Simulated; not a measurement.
## MgIr (space group Pmma, No. 51): the states at the Fermi level

The calculation's input:

```yaml
crystal:
  lattice:
    - [4.414035, 0.0, 0.0]
    - [0.0, 3.120437, 0.0]
    - [0.0, 0.0, 4.414186]
  atoms:
    - { symbol: Mg, position: [0.75, 0.5, 0.76575] }
    - { symbol: Mg, position: [0.25, 0.5, 0.23425] }
    - { symbol: Ir, position: [0.25, 0.0, 0.732282] }
    - { symbol: Ir, position: [0.75, 0.0, 0.267718] }
basis:
  ecutwfc: 420
kpoints:
  mp_grid: { grid: [10, 12, 10] }
hamiltonian:
  xc: pbesol
scf:
  occupations: { method: gaussian, width: 0.05 }
output:
  forces: true
  eigenvalues: true
  eigenstates:
    nscf_kmesh: { grid: [14, 20, 14] }
    top_band: c12
    de_dk: true
    localisation: true
  stress: true
checkpoint:
  write: ck
  compress: false
  write_wavefunctions: false
  write_every: 100000
magnetization:
  noncollinear: true
  spin_orbit: true
```

Run with:

```sh
dft run input.yaml --threads 1 --pin off --max-ram 3072MiB --backend cpu --events-out ev --progress --plain --runs-dir out
```

Theory: DFT PBEsol, spin-orbit coupling, plane waves, PAW; levels and slopes on a dense k mesh at the converged density. Non-magnetic. With an inversion centre and no moment every band is doubly degenerate; a pair is shown and named once. Mesh 14×20×14, interpolated with the band slopes. Unrelaxed database geometry (residual pressure −5 GPa). The cell comes from a database of computed structures, not from a measurement.

## 1. The sheets

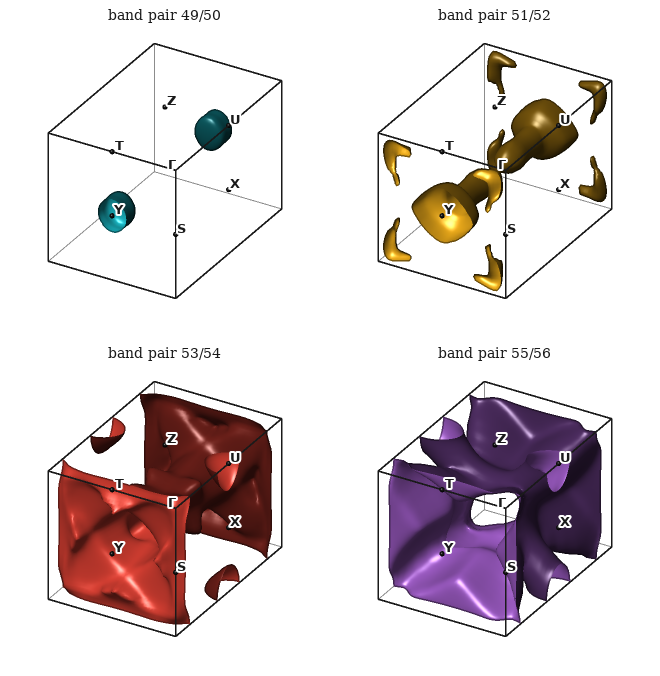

Fermi surface of this crystal. Each panel holds one band. The brighter face of a sheet looks towards empty states.

Q: Summarise the topology of this Fermi surface.

A: Four doubly degenerate bands cross the Fermi level; this is a three-dimensional metal.

Band pair 49/50: one hole pocket centred at Y (0.94 % of the zone).
Band pair 51/52: one hole pocket centred at Y (4.9 % of the zone) and four hole pockets away from the named points and lines, no more than about three mesh steps wide (each 0.20 % of the zone).
Band pair 53/54: one hole pocket centred at U (1.2 % of the zone) and a sheet that is open in all directions, neither an electron nor a hole pocket (the band is filled at X and Z and empty at Γ, U, Y, S, T and R).
Band pair 55/56: an open sheet between a empty part that runs through the repeated zones in all directions and a filled one that does so in two.
A pocket cut by a face of the zone is counted once with the part on the opposite face.
The shape of the surface of band pair 53/54 changes its kind within 0.04 eV of this level, so small parts may appear, vanish, join or separate.

Q: How large are the density of states and the plasma frequency?

A: The density of states at the Fermi level is 3.6 states/eV per primitive cell. The intraband plasma frequencies along the cartesian axes x, y and z of the cell as given are 5.7, 6.1 and 5.8 eV.

## 2. Speeds

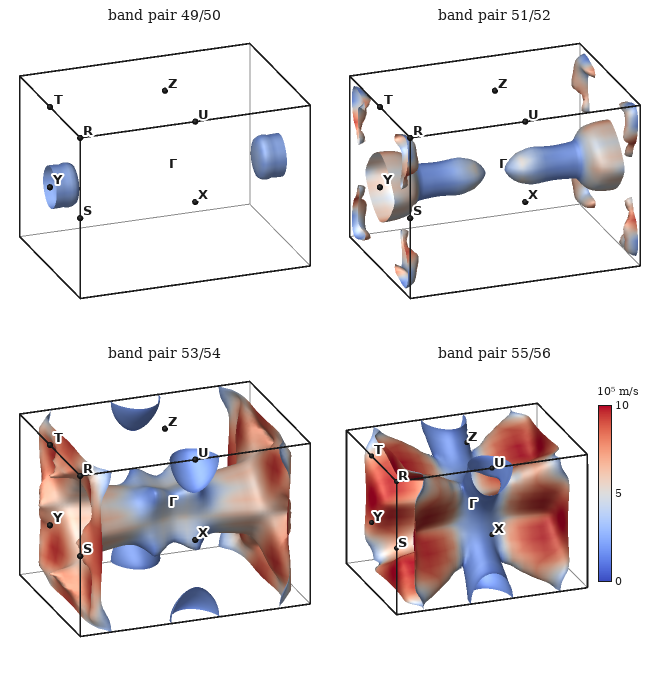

Fermi surface of this crystal, coloured by the Fermi speed.

Q: How fast are the electrons on each sheet?

A: Band pair 49/50: 2.3 to 4.3 × 10⁵ m/s over most of the sheet, 3.1 × 10⁵ m/s on average over states. Band pair 51/52: 2.1 to 7.1 × 10⁵ m/s over most of the sheet, 4.2 × 10⁵ m/s on average over states. Band pair 53/54: 2.1 to 9.1 × 10⁵ m/s over most of the sheet, 4.8 × 10⁵ m/s on average over states. Band pair 55/56: 1.9 to 9.9 × 10⁵ m/s over most of the sheet, 4.3 × 10⁵ m/s on average over states.

## 3. Weight on the atoms

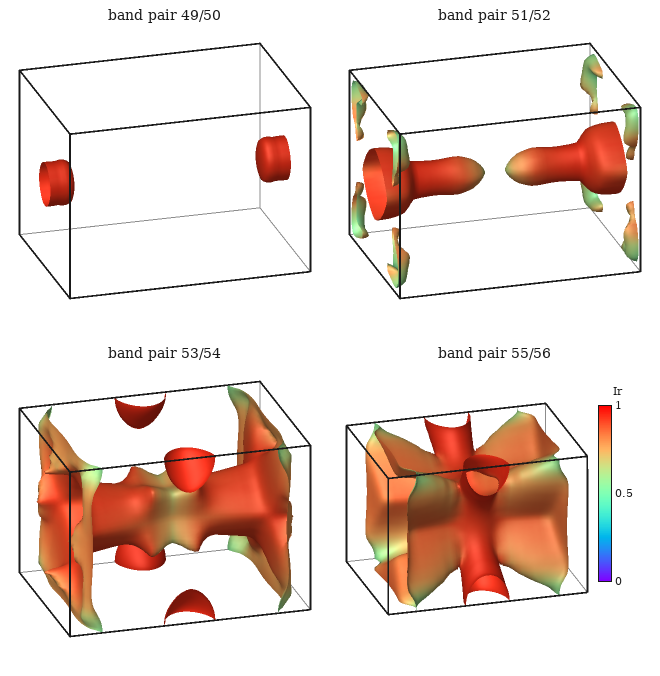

Fermi surface of this crystal, coloured by the weight of the states on Ir (Voronoi cells).

Q: On which elements do the states at the Fermi level lie?

A: Band pair 49/50: Ir (93 %). Band pair 51/52: Ir (84 %) and Mg (16 %). Band pair 53/54: Ir (85 %) and Mg (15 %). Band pair 55/56: Ir (87 %) and Mg (13 %).

## 4. Cuts and bands

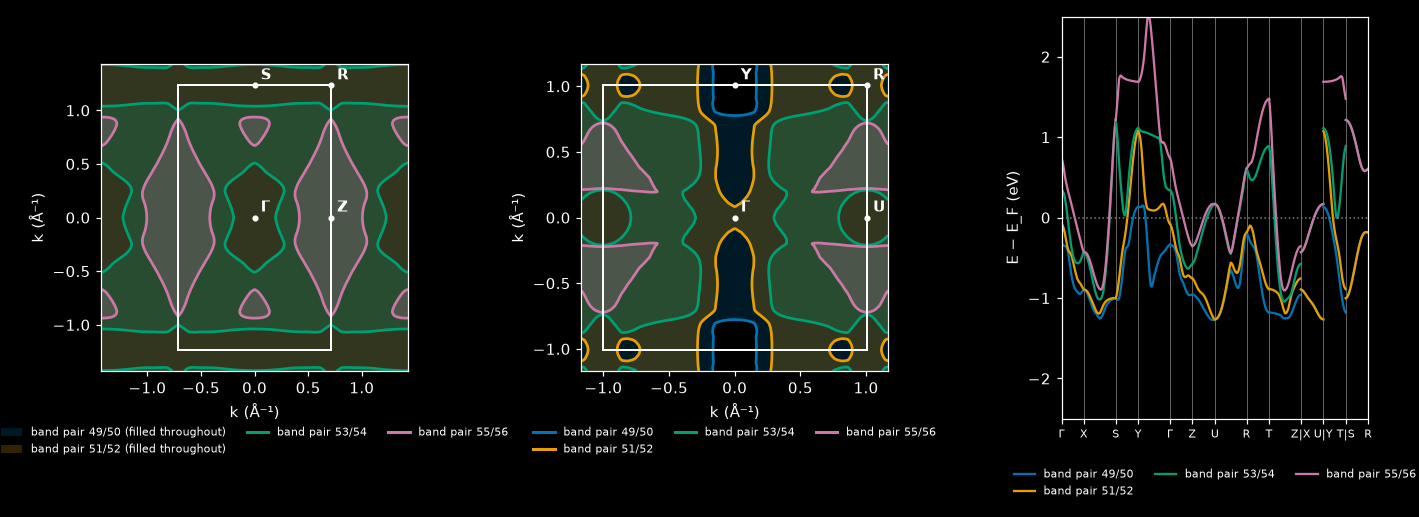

This crystal: cuts through the Fermi surface in the plane through Γ, Z and S and the plane through Γ, U and Y, filled states shaded, and the bands that cross the Fermi level.

Q: For each band, read its level at the labelled points (eV from the Fermi level).

A:
| band | Γ | X | Z | U | Y | S |
| --- | --- | --- | --- | --- | --- | --- |
| band pair 49/50 | −0.34 | −0.89 | −0.96 | −1.27 | +0.13 | −1.00 |
| band pair 51/52 | −0.08 | −0.89 | −0.76 | −1.27 | +1.07 | −1.00 |
| band pair 53/54 | +0.34 | −0.43 | −0.57 | +0.17 | +1.11 | +1.21 |
| band pair 55/56 | +0.74 | −0.43 | −0.35 | +0.17 | +1.69 | +1.21 |

Negative values are filled states.

The mesh is coarse (steps of 0.10 Å⁻¹). Necks and pockets thinner than about two mesh steps aren't resolved, so separate pockets may in truth be joined.

Time for the whole run: 10 min on 1 thread of Intel(R) Xeon(R) 6975P-C (Granite Rapids), on a shared host, peak memory 2.3 GiB.
